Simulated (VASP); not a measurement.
# Bands of Ti₂InC along high-symmetry lines, by element

Ti₂InC in the hexagonal space group P6₃/mmc; a = 3.217 Å and c = 14.498 Å. Calculated in VASP with the r²SCAN functional (11 × 11 × 3 k-points). The size of the dots shows how much of each state lies on each element, as shares of the weight projected on atoms.

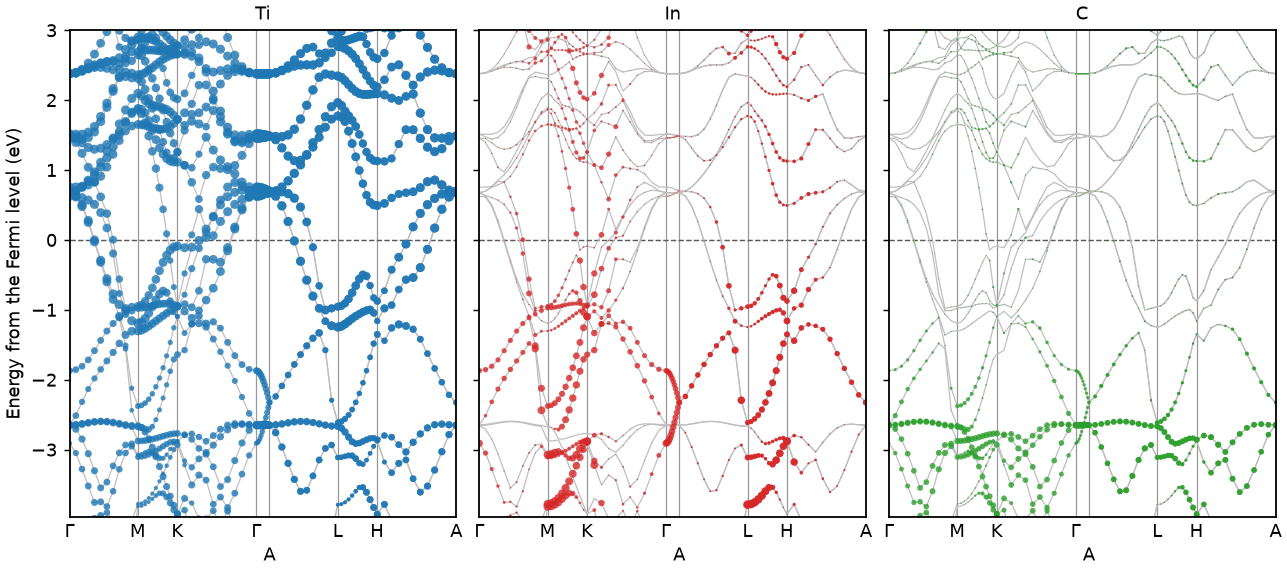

Within 0.3 eV of the Fermi level the states on these lines have 90 % of their weight on Ti, 9 % on In and 2 % on C. Spin–orbit coupling is left out; with In in the crystal it would split and shift some of these bands, gaps included. The structure is taken as given: this run doesn't tell whether it is the form that the compound takes at room conditions.

Cost of the run (VASP, SCF and bands, r2SCAN, Ti2InC, 8 atoms, k-mesh 11×11×3, cutoff 520 eV): 2.5 min of wall time on 8 MPI ranks of Intel Xeon 6975P-C (Granite Rapids), shared host.
